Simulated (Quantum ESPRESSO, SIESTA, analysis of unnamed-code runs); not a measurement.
# Levels of V_B in BP (F-43m), rung by rung (SIESTA and Quantum ESPRESSO), part 2 of 6

Question: at which Fermi levels does V_B in BP (F-43m) change its charge, and how much of the answer depends on the basis, the mesh and the program? The model is a cell of 54 host atoms with 1 B taken out.

SIESTA and Quantum ESPRESSO ; SIESTA numerical-orbital DFT, PBEsol, DZP basis, PseudoDojo 0.4.1 potentials converted to PSML; charged supercells in a uniform background, point-charge correction with alignment at far sites.

So far. Step 2 (Band edges): The gap at this level is 1.15 eV.

## 3. Relaxing each charge state

Level of this step: SIESTA numerical-orbital DFT, PBEsol, DZP basis, PseudoDojo 0.4.1 potentials converted to PSML; relaxation of all atoms of a defect supercell (SIESTA).

Each state starts from the atoms near the defect displaced at random, so that no symmetry of the ideal site is imposed. An odd electron count needs spin polarisation, and the total moment is held fixed to keep the state apart from its neighbours in spin. Basis functions without a nucleus stand at the vacant site, for electrons that may collect there. Charge 0 is shown in full.

The input, defect.fdf:

```
SystemName                      B26P27
SystemLabel                     defect
NumberOfSpecies                 3
NumberOfAtoms                   54
%block ChemicalSpeciesLabel
  1    5 B
  2   15 P
  3   -5 B_ghost
%endblock ChemicalSpeciesLabel
LatticeConstant                 1.0 Ang
%block LatticeVectors
    -0.000009000     6.831351000     6.831351000
     6.831351000    -0.000009000     6.831351000
     6.831351000     6.831351000    -0.000009000
%endblock LatticeVectors
AtomicCoordinatesFormat         Fractional
%block AtomicCoordinatesAndAtomicSpecies
    -0.000001244    -0.000001244    -0.000001244  1
     0.250001226     0.250001226     0.250001226  2
    -0.000001244    -0.000001244     0.333332089  1
     0.250001226     0.250001226     0.583334559  2
    -0.003018304    -0.003211158     0.667060740  1
     0.255604891     0.248082415     0.912406941  2
    -0.000001244     0.333332089    -0.000001244  1
     0.250001226     0.583334559     0.250001226  2
     0.002745961     0.334079342     0.336021050  1
     0.251419156     0.577545841     0.587581362  2
    -0.002237507     0.333009011     0.663191656  1
     0.251553147     0.577068650     0.919653212  2
    -0.000001244     0.666665422    -0.000001244  1
     0.250001226     0.916667893     0.250001226  2
    -0.000001244     0.666665422     0.333332089  1
     0.250001226     0.916667893     0.583334559  2
    -0.000001244     0.666665422     0.666665422  1
     0.250001226     0.916667893     0.916667893  2
     0.333332089    -0.000001244    -0.000001244  1
     0.583334559     0.250001226     0.250001226  2
     0.333332089    -0.000001244     0.333332089  1
     0.580759106     0.252244456     0.578926265  2
     0.333332089    -0.000001244     0.666665422  1
     0.583842444     0.251705319     0.920458963  2
     0.335632027     0.329856343     0.004800255  1
     0.583785294     0.578061154     0.255051638  2
     0.333332089     0.333332089     0.333332089  1
     0.587666374     0.585804808     0.581602338  2
     0.332186969     0.328424491     0.671911802  1
     0.584458929     0.588214829     0.911378499  2
     0.333332089     0.666665422    -0.000001244  1
     0.583334559     0.916667893     0.250001226  2
     0.333332089     0.666665422     0.333332089  1
     0.583334559     0.916667893     0.583334559  2
     0.332929644     0.671714891     0.661416676  1
     0.588818602     0.917624587     0.912488621  2
     0.668650466    -0.005670308    -0.000472879  1
     0.915874706     0.247270266     0.247331956  2
     0.666665422    -0.000001244     0.333332089  1
     0.918768297     0.251644941     0.577021339  2
     0.660352693     0.002437914     0.668236014  1
     0.911854038     0.251632681     0.914892198  2
     0.668048268     0.334039745     0.003901866  1
     0.911773225     0.584111736     0.255264020  2
     0.661563803     0.336024456     0.337485690  1
     0.920424808     0.580999185     0.578562275  2
     0.916667893     0.583334559     0.916667893  2
     0.666665422     0.666665422    -0.000001244  1
     0.916667893     0.916667893     0.250001226  2
     0.667891302     0.670319178     0.334553730  1
     0.911819499     0.919250499     0.581240464  2
     0.668380300     0.660621771     0.667291156  1
     0.917099123     0.919068338     0.919921820  2
     0.666665422     0.333332089     0.666665422  3
%endblock AtomicCoordinatesAndAtomicSpecies
%block kgrid.MonkhorstPack
    2   0   0  0.50
    0   2   0  0.50
    0   0   2  0.50
%endblock kgrid.MonkhorstPack
XC.Functional                   GGA
XC.Authors                      PBEsol
PAO.BasisSize                   DZP
PAO.EnergyShift                 0.005 Ry
Mesh.Cutoff                     300 Ry
Spin                            polarized
%block DM.InitSpin
    22   0.600
    24   0.600
    28   0.600
    40   0.600
    43   0.600
%endblock DM.InitSpin
Spin.Fix                        true
Spin.Total                      3.0
OccupationFunction              FD
ElectronicTemperature           0.01 eV
MaxSCFIterations                150
SCF.MustConverge                true
SCF.Mixer.Method                Pulay
SCF.Mixer.Weight                0.1
SCF.Mixer.History               10
SCF.DM.Tolerance                3.0e-4
SCF.H.Tolerance                 3.0e-3 eV
WriteForces                     true
Charge.Mulliken                 end
SaveRho                         true
SaveElectrostaticPotential      true
Charge.Hirshfeld                end
Charge.Voronoi                  end
MD.TypeOfRun                    Broyden
MD.Steps                        90
MD.MaxForceTol                  0.04 eV/Ang
MD.MaxDispl                     0.15 Ang
WriteCoorStep                   true
AtomCoorFormatOut               Fractional
%block Geometry.Constraints
  atom [54]
%endblock Geometry.Constraints
```

Started as:

```bash
$ OMP_NUM_THREADS=1 siesta defect.fdf > defect.out
```

The program printed:

```text
Version         : 5.4.2

                           ***********************
                           *  WELCOME TO SIESTA  *
                           ***********************

[...]
reinit: Reading from file defect.fdf

reinit: -----------------------------------------------------------------------
reinit: System Name: B26P27
reinit: -----------------------------------------------------------------------
reinit: System Label: defect
reinit: -----------------------------------------------------------------------

[...]
initatom: Reading input for the pseudopotentials and atomic orbitals ----------
Species number:   1 Atomic number:    5 Label: B
Species number:   2 Atomic number:   15 Label: P
Species number:   3 Atomic number:   -5 Label: B_ghost (floating PAOs)

[... pseudopotential checks and orbital generation ...]

prinput: Basis input

PAO.BasisType split

%block ChemicalSpeciesLabel
    1    5 B                       # Species index, atomic number, species label
    2   15 P                       # Species index, atomic number, species label
    3   -5 B_ghost                 # Species index, atomic number, species label
%endblock ChemicalSpeciesLabel

%block PAO.Basis                 # Define Basis set
# WARNING: This information might be incomplete!
B                     2                    # Species label, number of l-shells
 n=2   0   2                         # n, l, Nzeta
   5.715      3.824
   1.000      1.000
 n=2   1   2 P   1                   # n, l, Nzeta, Polarization, NzetaPol
   7.067      4.748
   1.000      1.000
P                     2                    # Species label, number of l-shells
 n=3   0   2                         # n, l, Nzeta
   5.233      3.525
   1.000      1.000
 n=3   1   2 P   1                   # n, l, Nzeta, Polarization, NzetaPol
   6.628      4.520
   1.000      1.000
B_ghost               2                    # Species label, number of l-shells
 n=2   0   2                         # n, l, Nzeta
   5.715      3.824
   1.000      1.000
 n=2   1   2 P   1                   # n, l, Nzeta, Polarization, NzetaPol
[...]
%endblock PAO.Basis

prinput: ----------------------------------------------------------------------

coor:   Atomic-coordinates input format  =     Fractional

[...]
siesta: System type = bulk

initatomlists: Number of atoms, orbitals, and projectors:     54   702   694

[... echo of the settings ...]

siesta: k-grid: Number of k-points = 4
siesta: k-points from Monkhorst-Pack grid
siesta: k-cutoff (effective) =     9.661 Ang
siesta: k-point supercell and displacements
siesta: k-grid:     2     0     0      0.500
siesta: k-grid:     0     2     0      0.500
siesta: k-grid:     0     0     2      0.500

diag: Algorithm                                     = D&C
diag: Absolute tolerance                            =  0.100E-15
diag: Orthogonalization factor                      =  0.100E-05

superc: Internal auxiliary supercell:     3 x     3 x     3  =      27
superc: Number of atoms, orbitals, and projectors:   1458  18954  18738

siesta: Constraint (1): pos
  [ 54 ]

                     ====================================
                        Begin Broyden opt. move =      0
                     ====================================

[...]
superc: Internal auxiliary supercell:     3 x     3 x     3  =      27
superc: Number of atoms, orbitals, and projectors:   1458  18954  18738

outcell: Unit cell vectors (Ang):
       -0.000009    6.831351    6.831351
        6.831351   -0.000009    6.831351
        6.831351    6.831351   -0.000009

outcell: Cell vector modules (Ang)   :    9.660989    9.660989    9.660989
outcell: Cell angles (23,13,12) (deg):     60.0001     60.0001     60.0001
outcell: Cell volume (Ang**3)        :    637.6034
[...]
Initializing Density Matrix...

[...]
DM filled with atomic data (user-defined):

InitMesh: MESH = 90 x 90 x 90 = 729000
InitMesh: Mesh cutoff (required, used) =   300.000   359.778 Ry

[...]
iscf     Eharris(eV)        E_KS(eV)     FreeEng(eV)     dDmax     Ef_up Ef_dn(eV) dHmax(eV)
   scf:    1    -7012.086377    -7160.033693    -7160.033693  0.925763 -4.415054 -6.262013  3.237932
[...]
scf:    2    -7170.775405    -7165.637123    -7165.637123  0.015924 -4.490428 -6.246744  2.178500
[...]
scf:    3    -7177.505136    -7172.650388    -7172.650523  0.035341 -4.344778 -6.140339  1.097675
[...]
scf:    4    -7174.013364    -7173.643404    -7173.643445  0.019455 -4.290897 -5.939393  0.355229
[...]
scf:    5    -7173.662335    -7173.666229    -7173.666468  0.002736 -4.284456 -5.951610  0.434640
[...]
scf:    6    -7173.752603    -7173.714181    -7173.714351  0.008344 -4.258163 -5.874745  0.231515
[...]
scf:    7    -7173.726349    -7173.727241    -7173.727277  0.002743 -4.251808 -5.835566  0.193128
[...]
scf:    8    -7173.731448    -7173.729909    -7173.729960  0.000714 -4.249891 -5.835819  0.062684
[...]
scf:    9    -7173.731014    -7173.730574    -7173.730628  0.000319 -4.249643 -5.836237  0.028823
[...]
scf:   10    -7173.731198    -7173.730879    -7173.730924  0.000697 -4.250919 -5.834323  0.014456
[...]
spin moment: {S} , |S| = {        0.0        0.0    3.00000 }     3.00000

[...]
DM extrapolation coefficients:
1   1.00000
New DM after history re-use:

[...]
iscf     Eharris(eV)        E_KS(eV)     FreeEng(eV)     dDmax     Ef_up Ef_dn(eV) dHmax(eV)
   scf:    1    -7174.500679    -7174.457215    -7174.457215  0.002756 -4.230219 -5.839869  0.032403
[...]
scf:    2    -7174.448915    -7174.454785    -7174.454786  0.000851 -4.229319 -5.844091  0.113117
[...]
scf:    3    -7174.458000    -7174.457449    -7174.457450  0.000648 -4.229951 -5.840695  0.005326
[...]
scf:    4    -7174.457459    -7174.457456    -7174.457456  0.000046 -4.229966 -5.840704  0.001278
     spin moment: {S} , |S| = {        0.0        0.0    3.00000 }     3.00000

SCF Convergence by DM+H criterion
[...]
SCF cycle converged after 4 iterations

[...]
siesta: E_KS(eV) =            -7174.4575

siesta: Atomic forces (eV/Ang):
     1    0.002485    0.008565   -0.007047
     2    0.000137    0.004469    0.001168
     3   -0.000168    0.004192   -0.001586
     4   -0.002100   -0.002538    0.012786
     5    0.008225    0.011237    0.012983
     6    0.005687   -0.018419   -0.003100
     7    0.006149   -0.002597   -0.014221
     8    0.002855   -0.000109   -0.010470
     9    0.006566    0.012140   -0.000136
    10   -0.007133   -0.001158    0.008219
[...]
50   -0.004830   -0.007467   -0.004749
    51    0.009896    0.012065    0.009354
    52    0.004630   -0.007011    0.000536
    53    0.008250   -0.008750   -0.001932
    54    0.000322    0.000069   -0.000316
   Tot   -0.000912   -0.000795   -0.000690
   Max    0.023946
   Res    0.009087    sqrt( Sum f_i^2 / 3N )
   Max    0.023946    constrained

Stress tensor Voigt[x,y,z,yz,xz,xy] (kbar):        3.67        3.77        3.78        3.99        3.83        3.70
[...]
outcoor: Relaxed atomic coordinates (fractional):
    0.00013303    0.00018651   -0.00045575   1       1  B
    0.24995594    0.24966719    0.25022871   2       2  P
   -0.00024266    0.00012569    0.33333627   1       3  B
    0.24975648    0.24933812    0.58338270   2       4  P
   -0.00134253    0.00028210    0.66663572   1       5  B
    0.25046115    0.24945617    0.91687486   2       6  P
    0.00054848    0.33301192   -0.00014528   1       7  B
    0.25018544    0.58330936    0.24986124   2       8  P
   -0.00096101    0.33341296    0.33375224   1       9  B
    0.24987503    0.58268674    0.58376716   2      10  P
   -0.00160568    0.33316369    0.66652580   1      11  B
    0.25056500    0.58262020    0.91676590   2      12  P
    0.00069761    0.66647032   -0.00002042   1      13  B
    0.24972543    0.91624210    0.25022497   2      14  P
    0.00026182    0.66668029    0.33306421   1      15  B
    0.24959976    0.91606015    0.58342197   2      16  P
   -0.00003868    0.66638605    0.66652611   1      17  B
    0.25004389    0.91634102    0.91673885   2      18  P
    0.33372887   -0.00040278    0.00025872   1      19  B
    0.58306826    0.25004588    0.25053545   2      20  P
[...]
0.66723060    0.33368749   -0.00069580   1      43  B
[...]
0.66672206    0.33373130    0.33451371   1      45  B
    0.91671092    0.58284593    0.58297594   2      46  P
    0.91694759    0.58307062    0.91654098   2      47  P
    0.66690362    0.66688153    0.00025481   1      48  B
    0.91680277    0.91666127    0.24948284   2      49  P
    0.66703520    0.66580738    0.33421187   1      50  B
    0.91609464    0.91632323    0.58319061   2      51  P
    0.66709437    0.66523151    0.66690697   1      52  B
    0.91686345    0.91635219    0.91631959   2      53  P
    0.66666542    0.33333209    0.66666542   3      54  B_ghost

[...]
siesta: Final energy (eV):
siesta:  Band Struct. =   -2533.054763
siesta:       Kinetic =    3272.536826
siesta:       Hartree =     468.705393
[...]
siesta:         Exch. =   -2093.942366
siesta:         Corr. =    -285.050014
[...]
siesta:   Exch.-corr. =   -2378.992380
siesta:  Ion-electron =   -4058.420795
siesta:       Ion-ion =   -4478.286499
[...]
siesta:         Total =   -7174.457456
siesta:      Fermi_up =      -4.229966
siesta:      Fermi_dn =      -5.840704

siesta: Stress tensor (static) (eV/Ang**3):
siesta:     0.002292    0.002313    0.002387
siesta:     0.002312    0.002352    0.002488
siesta:     0.002388    0.002489    0.002359

siesta: Cell volume =        637.603445 Ang**3

siesta: Pressure (static):
siesta:                Solid            Molecule  Units
siesta:          -0.00002542         -0.00002442  Ry/Bohr**3
siesta:          -0.00233425         -0.00224259  eV/Ang**3
siesta:          -3.73988321         -3.59303040  kBar

[...]
mulliken: Qtot =      108.000

[...]
mulliken: Qtot =      105.000

Mulliken Atomic Populations:
Atom #   charge [q] valence [e]      Sz [e]  Species
     1    -0.481180    3.481180    0.002070  B
     2     0.489736    4.510264    0.073303  P
     3    -0.481361    3.481361    0.001730  B
     4     0.488318    4.511682    0.077305  P
     5    -0.489452    3.489452    0.041859  B
     6     0.485838    4.514162    0.006100  P
     7    -0.482586    3.482586    0.006516  B
     8     0.479792    4.520208    0.009897  P
     9    -0.489412    3.489412    0.041924  B
    10     0.485677    4.514323    0.006012  P
    11    -0.487494    3.487494    0.044976  B
    12     0.485670    4.514330    0.006542  P
    13    -0.482902    3.482902    0.006660  B
    14     0.479390    4.520610    0.010366  P
    15    -0.481183    3.481183    0.002056  B
    16     0.489700    4.510300    0.073208  P
    17    -0.482810    3.482810    0.006555  B
    18     0.479818    4.520182    0.009873  P
    19    -0.481057    3.481057    0.001689  B
    20     0.489243    4.510757    0.077592  P
[...]
43    -0.487255    3.487255    0.044942  B
[...]
45    -0.488118    3.488118    0.044830  B
    46     0.485350    4.514650    0.005896  P
    47     0.482595    4.517405    0.005643  P
    48    -0.482607    3.482607    0.006488  B
    49     0.479816    4.520184    0.009913  P
    50    -0.489985    3.489985    0.041670  B
    51     0.485665    4.514335    0.005922  P
    52    -0.487535    3.487535    0.044936  B
    53     0.485602    4.514398    0.006506  P
    54     3.019186   -0.019186   -0.011060  B_ghost
 Total     3.000000                3.000000

[...]
Job completed
```

Hardware: 1 MPI rank of Arm Neoverse V2, shared host.

The steps and moves of this run count from the displaced start.

Step by step:

```
step  energy less that of the first step (eV)  largest force (eV/Å)
   0                                   0.0000                1.6127
   1                                  -0.5648                0.7028
   2                                  -0.6807                0.2582
   3                                  -0.7059                0.1696
   4                                  -0.7181                0.1277
   5                                  -0.7234                0.0696
   6                                  -0.7265                0.0312
```

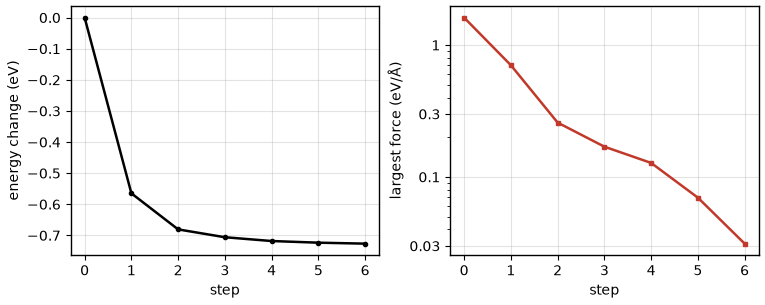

Energy and largest force along the relaxation.

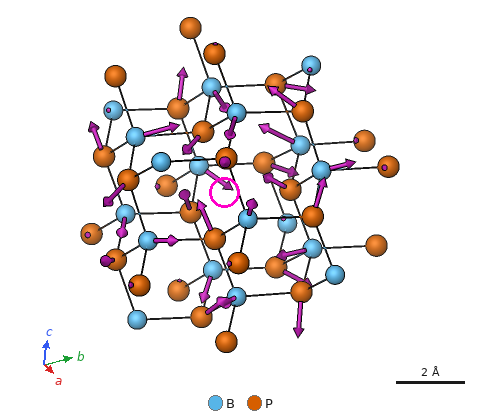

Displacements in the relaxation near the centre, exaggerated; the longest in the cell stands for 0.06 Å. A ring marks the centre wherever it is empty.

The atoms that moved most (Å):

```
atom      dx      dy      dz  length
 B35  -0.006   0.047  -0.037   0.060
 P22   0.019   0.051   0.002   0.055
  B9  -0.020  -0.041  -0.030   0.054
 P53  -0.043  -0.026  -0.020   0.054
 B37   0.040  -0.011   0.032   0.053
 P28  -0.007  -0.019  -0.048   0.052
 P44  -0.044  -0.003   0.027   0.052
 B43  -0.034  -0.037  -0.008   0.051
```

The atoms nearest to the centre after the run:

```
atom  distance (Å)
 P40         1.967
 P22         1.968
 P28         1.971
 P24         1.978
 B11         3.203
 B45         3.207
 B35         3.209
 B52         3.210
 B25         3.212
 B50         3.212
  B5         3.212
  B9         3.214
 B37         3.215
 B29         3.215
 B41         3.215
 B43         3.218
```

Energies on the run's own zero. States near gap, by row:

```
spin  k  band  energy (eV)  filled by count
  up  0   104       -6.082                1
  up  0   105       -6.082                1
  up  0   106       -5.679                1
  up  0   107       -5.079                1
  up  0   108       -5.078                1
  up  0   109       -3.837                0
  up  0   110       -3.836                0
  up  0   111       -3.826                0
  up  0   112       -3.541                0
  up  1   104        -6.71                1
  up  1   105       -6.286                1
  up  1   106        -6.17                1
  up  1   107       -5.447                1
  up  1   108       -5.291                1
  up  1   109       -3.934                0
  up  1   110       -3.147                0
  up  1   111       -3.001                0
  up  1   112       -2.995                0
down  0   101       -6.653                1
down  0   102       -6.652                1
down  0   103        -6.57                1
down  0   104       -5.963                1
down  0   105       -5.963                1
down  0   106       -5.124                0
down  0   107       -4.545                0
down  0   108       -4.543                0
down  0   109       -3.778                0
down  1   101       -6.972                1
down  1   102        -6.77                1
down  1   103       -6.697                1
down  1   104       -6.468                1
down  1   105       -6.199                1
down  1   106       -5.716                0
down  1   107       -4.892                0
down  1   108       -4.726                0
down  1   109       -3.882                0
```

The states that were run, at 2×2×2 shifted by half a step, on 1 MPI rank of Arm Neoverse V2, shared host:

```
charge  moment (μB)    outcome  structures computed  largest displacement of a host atom from its site (Å)  lowest empty less highest filled level (eV)
    −1            0  converged                   10                                                   0.09                                        -0.22
     0            3  converged                    7                                                   0.02                                        -0.64
     0            1  converged                    7                                                   0.03                                        -0.21
```

At charge −1, 0 (moment 3 μB) and 0 (moment 1 μB) filled and empty levels, counted over both spins and all k-points, touch or overlap: the last carrier shares a level or a band, or the held moment keeps an electron of one spin above an empty level of the other.

Against the host's sites the lattice moves most at charge −1 (0.09 Å); the smallest move among the states is 0.02 Å.

[end of part 2 of 6]

[Logs are printed without paths, hosts, clocks, repeated set-up lines and the standing remarks that a program may print on its own settings, such as how far it seeks lower states.]

[Hosts, paths, dates, database ids (printed as entryN), source tags and the programs' standing remarks are cut or masked in the printed files.]

[For some hosts the program warned that the k-mesh of the response run may be too coarse for force constants and the static dielectric constant; such warnings are not shown here.]

[Charge tables in the logs are Mulliken or Hirshfeld populations, whose sizes and signs can differ; where basis functions stand at a vacancy, SIESTA counts their charge against the missing atom's valence.]

[In relaxation paths of CP2K, step 0 can be the structure after the first move, since the trajectory file begins there, and the last row can be the final structure solved once more.]

[This study's Quantum ESPRESSO runs used version 7.5.]
